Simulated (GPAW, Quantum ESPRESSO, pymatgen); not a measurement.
## FeSe2 (Ferroselite): is the PBEsol cell converged?

The experiment: a structure determination of FeSe2 (Ferroselite) (doi:10.3390/cryst8070289, 2018; from the Crystallography Open Database) gives coordinates of symmetry Pnnm and, in the standard setting, a = 4.8040 Å, b = 5.7810 Å, c = 3.5817 Å; the temperature isn't stated. Of 2 other database entries left by a screen for date, conditions and known doubts (one for each paper, copies merged, outliers from papers on other subjects dropped), 2 agree within 0.3 % on the edges; their volumes differ by 0.0 to +0.2 %. The paper may order the axes otherwise. The calculations give a static lattice, without the thermal and zero-point expansion that the measured cell holds, so a cell somewhat smaller than measured can be the better one. Before PBEsol is judged against this, how far do numerical settings move its result?

Calculated with Quantum ESPRESSO 7.5; plane-wave DFT, scalar-relativistic, without spin-orbit coupling; levels PBEsol, program as each step says.

## 1. Starting point

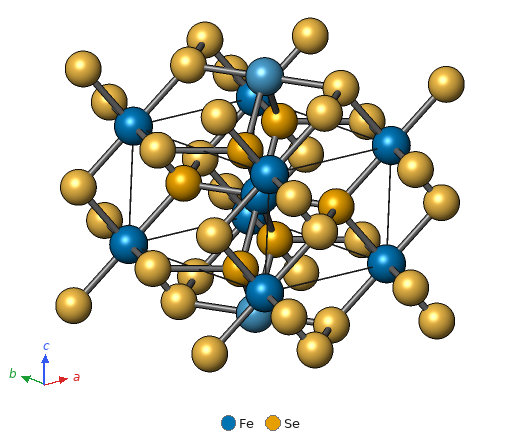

Start, viewed from a free direction; iron blue, selenium orange. Some periodic images of atoms are drawn too.

## 2. PBEsol, the base run (Quantum ESPRESSO, GBRV 1.5 ultrasoft)

The work starts with PBEsol at the base settings of this series. The cutoff is 544 eV.

The input, pw.in:

```
&control
  calculation = 'vc-relax'
  pseudo_dir = './'
  outdir = './tmp'
  disk_io = 'none'
  tstress = .true.
  tprnfor = .true.
  forc_conv_thr = 3.89e-04
  etot_conv_thr = 1.0e-4
  nstep = 60
/
&system
  ibrav = 0
  nat = 6
  ntyp = 2
  ecutwfc = 40
  ecutrho = 240
  occupations = 'smearing'
  smearing = 'fd'
  degauss = 0.00367
  nspin = 2
  starting_magnetization(1) = 0.60
/
&electrons
  conv_thr = 3.0e-08
  mixing_beta = 0.4
  electron_maxstep = 120
/
&ions
/
&cell
  press_conv_thr = 0.15
/
ATOMIC_SPECIES
  Fe 55.845 fe_pbesol_v1.5.uspp.F.UPF
  Se 78.971 se_pbesol_v1.uspp.F.UPF
CELL_PARAMETERS angstrom
  4.80400000 0.00000000 0.00000000
  0.00000000 5.78100000 0.00000000
  0.00000000 0.00000000 3.58170000
ATOMIC_POSITIONS crystal
  Fe 0.00000000 0.00000000 0.00000000
  Fe 0.50000000 0.50000000 0.50000000
  Se 0.21350000 0.36920000 0.00000000
  Se 0.78650000 0.63080000 0.00000000
  Se 0.71350000 0.13080000 0.50000000
  Se 0.28650000 0.86920000 0.50000000
K_POINTS automatic
  6 5 8 0 0 0
```

Launch:

```sh
$ OMP_NUM_THREADS=1 mpirun -n 8 pw.x -nk 8 -in pw.in > pw.x.log
```

What it wrote:

```text
Program PWSCF v.7.5 starts

     This program is part of the open-source Quantum ESPRESSO suite
     for quantum simulation of materials; please cite
         "P. Giannozzi et al., J. Phys.:Condens. Matter 21 395502 (2009);
         "P. Giannozzi et al., J. Phys.:Condens. Matter 29 465901 (2017);
         "P. Giannozzi et al., J. Chem. Phys. 152 154105 (2020);
          URL
     in publications or presentations arising from this work. More details at

     Parallel version (MPI & OpenMP), running on       8 processor cores
     Number of MPI processes:                 8
     Threads/MPI process:                     1

     MPI processes distributed on     1 nodes
     139572 MiB available memory on the printing compute node when the environment starts

     Current dimensions of program PWSCF are:
     Max number of different atomic species (ntypx) = 10
     Max number of k-points (npk) =  40000
     Max angular momentum in pseudopotentials (lmaxx) =  4
     Message from routine setup:
     using ibrav=0 with symmetry is DISCOURAGED, use correct ibrav instead

     K-points division:     npool     =       8
     Subspace diagonalization in iterative solution of the eigenvalue problem:
     a serial algorithm will be used

     G-vector sticks info
     --------------------
     sticks:   dense  smooth     PW     G-vecs:    dense   smooth      PW
     Sum        1893    1263    385                42117    22961    3835

     Using Slab Decomposition

     bravais-lattice index     =            0
     lattice parameter (alat)  =       9.0782  a.u.
     unit-cell volume          =     671.2616 (a.u.)^3
     number of atoms/cell      =            6
     number of atomic types    =            2
     number of electrons       =        56.00
     number of Kohn-Sham states=           34
     kinetic-energy cutoff     =      40.0000  Ry
     charge density cutoff     =     240.0000  Ry
     scf convergence threshold =      3.0E-08
     mixing beta               =       0.4000
     number of iterations used =            8  plain     mixing
     energy convergence thresh.=      1.0E-04
     force convergence thresh. =      3.9E-04
     press convergence thresh. =      1.5E-01
     Exchange-correlation= SLA  PW   PSX  PSC
                           (   1   4  10   8   0   0   0)
     nstep                     =           60

     celldm(1)=   9.078244  celldm(2)=   0.000000  celldm(3)=   0.000000
     celldm(4)=   0.000000  celldm(5)=   0.000000  celldm(6)=   0.000000

     crystal axes: (cart. coord. in units of alat)
               a(1) = (   1.000000   0.000000   0.000000 )
               a(2) = (   0.000000   1.203372   0.000000 )
               a(3) = (   0.000000   0.000000   0.745566 )

     reciprocal axes: (cart. coord. in units 2 pi/alat)
               b(1) = (  1.000000  0.000000  0.000000 )
               b(2) = (  0.000000  0.830998  0.000000 )
               b(3) = (  0.000000  0.000000  1.341263 )

     PseudoPot. # 1 for Fe read from file:
     ./fe_pbesol_v1.5.uspp.F.UPF
     Pseudo is Ultrasoft + core correction, Zval = 16.0
     Generated by new atomic code, or converted to UPF format
     Using radial grid of  861 points,  6 beta functions with:
                l(1) =   0
                l(2) =   0
                l(3) =   1
                l(4) =   1
                l(5) =   2
                l(6) =   2
     Q(r) pseudized with  8 coefficients,  rinner =    1.000   1.000   1.000
                                                       1.000   1.000

     PseudoPot. # 2 for Se read from file:
     ./se_pbesol_v1.uspp.F.UPF
     Pseudo is Ultrasoft + core correction, Zval =  6.0
     Generated by new atomic code, or converted to UPF format
     Using radial grid of  877 points,  6 beta functions with:
                l(1) =   0
                l(2) =   0
                l(3) =   1
                l(4) =   1
[...]
Q(r) pseudized with  8 coefficients,  rinner =    1.300   1.300   1.300
                                                       1.300   1.300

     atomic species   valence    mass     pseudopotential
     Fe               16.00    55.84500     Fe( 1.00)
     Se                6.00    78.97100     Se( 1.00)

     Starting magnetic structure
     atomic species   magnetization
     Fe              0.600
     Se              0.000

      8 Sym. Ops., with inversion, found ( 4 have fractional translation)

   Cartesian axes

     site n.     atom                  positions (alat units)
         1        Fe     tau(   1) = (   0.0000000   0.0000000   0.0000000  )
         2        Fe     tau(   2) = (   0.5000000   0.6016861   0.3727831  )
         3        Se     tau(   3) = (   0.2135000   0.4442850   0.0000000  )
         4        Se     tau(   4) = (   0.7865000   0.7590872   0.0000000  )
         5        Se     tau(   5) = (   0.7135000   0.1574011   0.3727831  )
         6        Se     tau(   6) = (   0.2865000   1.0459711   0.3727831  )

     number of k points=    60  Fermi-Dirac smearing, width (Ry)=  0.0037
     [... k-point list left out ...]

     Dense  grid:    42117 G-vectors     FFT dimensions: (  48,  54,  36)

     Smooth grid:    22961 G-vectors     FFT dimensions: (  40,  48,  30)

[...]
l(2) =   0
                l(3) =   1
                l(4) =   1
                l(5) =   2
                l(6) =   2
     Q(r) pseudized with  8 coefficients,  rinner =    1.300   1.300   1.300
                                                       1.300   1.300

     atomic species   valence    mass     pseudopotential
     Fe               16.00    55.84500     Fe( 1.00)
     Se                6.00    78.97100     Se( 1.00)

     Starting magnetic structure
     atomic species   magnetization
     Fe             -0.000
     Se              0.000

      8 Sym. Ops., with inversion, found ( 4 have fractional translation)

   Cartesian axes

     site n.     atom                  positions (alat units)
         1        Fe     tau(   1) = (   0.0000000   0.0000000   0.0000000  )
         2        Fe     tau(   2) = (   0.4912545   0.5918570   0.3689505  )
         3        Se     tau(   3) = (   0.2149189   0.4340544  -0.0000000  )
         4        Se     tau(   4) = (   0.7675901   0.7496596  -0.0000000  )
         5        Se     tau(   5) = (   0.7061734   0.1578026   0.3689505  )
         6        Se     tau(   6) = (   0.2763356   1.0259114   0.3689505  )

     number of k points=    60  Fermi-Dirac smearing, width (Ry)=  0.0037
     [... k-point list left out ...]

     Dense  grid:    40395 G-vectors     FFT dimensions: (  48,  54,  36)

     Smooth grid:    21951 G-vectors     FFT dimensions: (  36,  48,  30)

     Estimated max dynamical RAM per process >      89.23 MB

     Estimated total dynamical RAM >     575.78 MB

     Check: negative core charge=   -0.000009
     Generating pointlists ...

     Initial potential from superposition of free atoms

     starting charge      53.9997, renormalised to      56.0000
     Starting wfcs are   42 randomized atomic wfcs

[...]
per-process dynamical memory:    65.1 Mb

     Self-consistent Calculation

[...]
total energy              =    -673.81270452 Ry
[...]
iteration #  9     ecut=    40.00 Ry     beta= 0.40
     Davidson diagonalization with overlap
     ethr =  2.10E-09,  avg # of iterations =  6.3

     total cpu time spent up to now is      282.1 secs

     total energy              =    -673.81270586 Ry
     estimated scf accuracy    <       0.00000002 Ry

     total magnetization       =    -0.00 Bohr mag/cell
     absolute magnetization    =     0.00 Bohr mag/cell

     iteration # 10     ecut=    40.00 Ry     beta= 0.40
     Davidson diagonalization with overlap
     ethr =  3.24E-11,  avg # of iterations =  8.0

     total cpu time spent up to now is      287.4 secs

     total energy              =    -673.81270589 Ry
     estimated scf accuracy    <       0.00000010 Ry

     total magnetization       =    -0.00 Bohr mag/cell
     absolute magnetization    =     0.00 Bohr mag/cell

     iteration # 11     ecut=    40.00 Ry     beta= 0.40
     Davidson diagonalization with overlap
     ethr =  3.24E-11,  avg # of iterations =  3.6

     total cpu time spent up to now is      290.0 secs

     total energy              =    -673.81270591 Ry
     estimated scf accuracy    <          3.8E-09 Ry

     total magnetization       =    -0.00 Bohr mag/cell
     absolute magnetization    =     0.00 Bohr mag/cell

     iteration # 12     ecut=    40.00 Ry     beta= 0.40
     Davidson diagonalization with overlap
     ethr =  6.77E-12,  avg # of iterations =  1.3

     total cpu time spent up to now is      291.7 secs

     total energy              =    -673.81270591 Ry
     estimated scf accuracy    <          7.7E-10 Ry

     total magnetization       =    -0.00 Bohr mag/cell
     absolute magnetization    =     0.00 Bohr mag/cell

     iteration # 13     ecut=    40.00 Ry     beta= 0.40
     Davidson diagonalization with overlap
     ethr =  1.37E-12,  avg # of iterations =  4.3

     Magnetic moment per site  (integrated on atomic sphere of radius R)
[...]
atom   2 (R=0.200)  charge= 14.2432  magn= -0.0000
     atom   3 (R=0.200)  charge=  3.2466  magn=  0.0000
     atom   4 (R=0.200)  charge=  3.2466  magn=  0.0000
     atom   5 (R=0.200)  charge=  3.2466  magn=  0.0000
     atom   6 (R=0.200)  charge=  3.2466  magn=  0.0000

     total cpu time spent up to now is      294.2 secs

     End of self-consistent calculation
     [... eigenvalues left out ...]
     the Fermi energy is    12.0262 ev

!    total energy              =    -673.81270591 Ry
     estimated scf accuracy    <          7.5E-11 Ry
     smearing contrib. (-TS)   =      -0.00004300 Ry
     internal energy E=F+TS    =    -673.81266291 Ry

     The total energy is F=E-TS. E is the sum of the following terms:
     one-electron contribution =    -364.16797383 Ry
     hartree contribution      =     210.69424340 Ry
     xc contribution           =    -175.86505411 Ry
     ewald contribution        =    -344.47387837 Ry

     total magnetization       =    -0.00 Bohr mag/cell
     absolute magnetization    =     0.00 Bohr mag/cell

     convergence has been achieved in  13 iterations

     Forces acting on atoms (cartesian axes, Ry/au):

[...]
atom    2 type  1   force =     0.00000000    0.00000000   -0.00000000
     atom    3 type  2   force =    -0.00002626    0.00006875   -0.00000000
     atom    4 type  2   force =     0.00002626   -0.00006875   -0.00000000
     atom    5 type  2   force =    -0.00002626   -0.00006875    0.00000000
     atom    6 type  2   force =     0.00002626    0.00006875    0.00000000

     Total force =     0.000147     Total SCF correction =     0.000001

     Computing stress (Cartesian axis) and pressure

          total   stress  (Ry/bohr**3)                   (kbar)     P=        0.28
   0.00000155   0.00000000   0.00000000            0.23        0.00        0.00
   0.00000000   0.00000190   0.00000000            0.00        0.28        0.00
   0.00000000   0.00000000   0.00000224            0.00        0.00        0.33

     Message from routine punch:
     Nothing written, as per user request (disk_io='none')

     [... timings left out ...]
=------------------------------------------------------------------------------=
   JOB DONE.
=------------------------------------------------------------------------------=
```

Elapsed: 4.9 min, on 8 MPI ranks of Arm Neoverse V2, shared host; peak memory 0.95 GiB; 39 min of CPU time.

Step by step:

```csv
step,energy less that of the first step (eV),largest force (eV/Å),volume (Å³)
1,0.0000,0.3442,99.47
2,-0.0796,0.2464,96.61
3,-0.0961,0.1351,94.82
4,-0.0980,0.1015,94.90
5,-0.0999,0.0538,95.04
6,-0.1008,0.0037,95.14
7,-0.1008,0.0037,95.15
8,-0.1008,0.0020,95.15
9,-0.1008,0.0020,95.15
10,-0.0986,0.0019,95.15
```

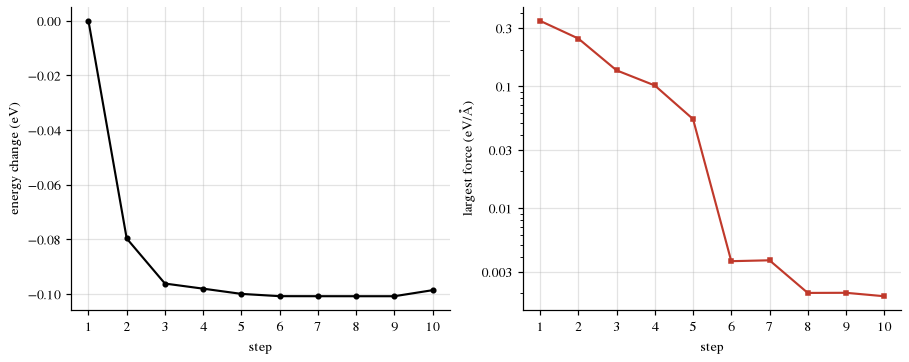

Energy and largest force along the relaxation.

```csv
"conventional cell, symmetrised",before,after,change
a (Å),4.804,4.720,-1.7 %
b (Å),5.781,5.687,-1.6 %
c (Å),3.582,3.545,-1.0 %
volume (Å³/atom),16.58,15.86,-4.3 %
```

The atoms that moved most (Å, as changes of fractional coordinates times the final cell):

```csv
atom,dx,dy,dz,length
Se3,0.025,-0.014,0.000,0.029
Se6,-0.025,-0.014,0.000,0.029
Se5,0.025,0.014,0.000,0.029
Se4,-0.025,0.014,0.000,0.029
```

Final coordinates:

```xyz
6
Lattice="4.7200 0.0000 0.0000 0.0000 5.6866 0.0000 0.0000 0.0000 3.5449" Properties=species:S:1:pos:R:3 pbc="T T T"
Fe    0.0000    0.0000    0.0000
Fe    2.3600    2.8433    1.7724
Se    1.0325    2.0852    0.0000
Se    3.6875    3.6014    0.0000
Se    3.3925    0.7581    1.7724
Se    1.3275    4.9285    1.7724
```

Quantum ESPRESSO ends a cell relaxation with one calculation on a basis chosen anew, whose energy isn't comparable with those of the walk. The program keeps the symmetry of the start, so no distortion to lower symmetry was tested.

Conventional cell: a = 4.7200 Å (-1.75 %), b = 5.6866 Å (-1.63 %), c = 3.5449 Å (-1.03 %); volume 15.858 Å³ an atom; the starting moments died out.

PBEsol: volume error -4.3 %.

## 3. PBEsol, k-mesh 3×2×4

This run takes the base input with another k-mesh, to see whether the cell has converged in Brillouin-zone sampling.

Edit pw.in of step 2 so:

```diff
@@ -48,2 +48,2 @@
 K_POINTS automatic
-  6 5 8 0 0 0
+  3 2 4 0 0 0
```

What it wrote:

```text
[banner, memory and clock lines left out]
Program PWSCF v.7.5 starts

          URL

     Message from routine setup:
     using ibrav=0 with symmetry is DISCOURAGED, use correct ibrav instead

     G-vector sticks info

     bravais-lattice index     =            0
     lattice parameter (alat)  =       9.0782  a.u.
     unit-cell volume          =     671.2616 (a.u.)^3
     number of atoms/cell      =            6
[...]
Computing stress (Cartesian axis) and pressure

          total   stress  (Ry/bohr**3)                   (kbar)     P=        0.39
[...]
0.00000000   0.00000271   0.00000000            0.00        0.40        0.00
   0.00000000   0.00000000   0.00000217            0.00        0.00        0.32

     Message from routine punch:
     Nothing written, as per user request (disk_io='none')

     [... timings left out ...]
[key lines of the parts left out:]
!    total energy              =    -673.81148414 Ry
total magnetization       =    -0.00 Bohr mag/cell
the Fermi energy is    12.0145 ev
convergence has been achieved in  11 iterations
```

Elapsed: 90 s, on 8 MPI ranks; peak memory 0.82 GiB; 12 min of CPU time.

Conventional cell: a = 4.7209 Å (-1.73 %), b = 5.6872 Å (-1.62 %), c = 3.5454 Å (-1.01 %); volume 15.865 Å³ an atom; the starting moments died out.

PBEsol, k-mesh 3×2×4: volume error -4.3 %, against -4.3 % for PBEsol; the edges move by 0.02 % at most.

(Continued in part 2 of 2.)

[Logs are printed without paths, hosts, clocks, repeated set-up lines and the standing remarks that a program may print on its own settings, such as how far it seeks lower states.]

[Hosts, paths, dates, database ids (printed as entryN), source tags and the programs' standing remarks are cut or masked in the printed files.]

[Quantum ESPRESSO's closing line is left out.]
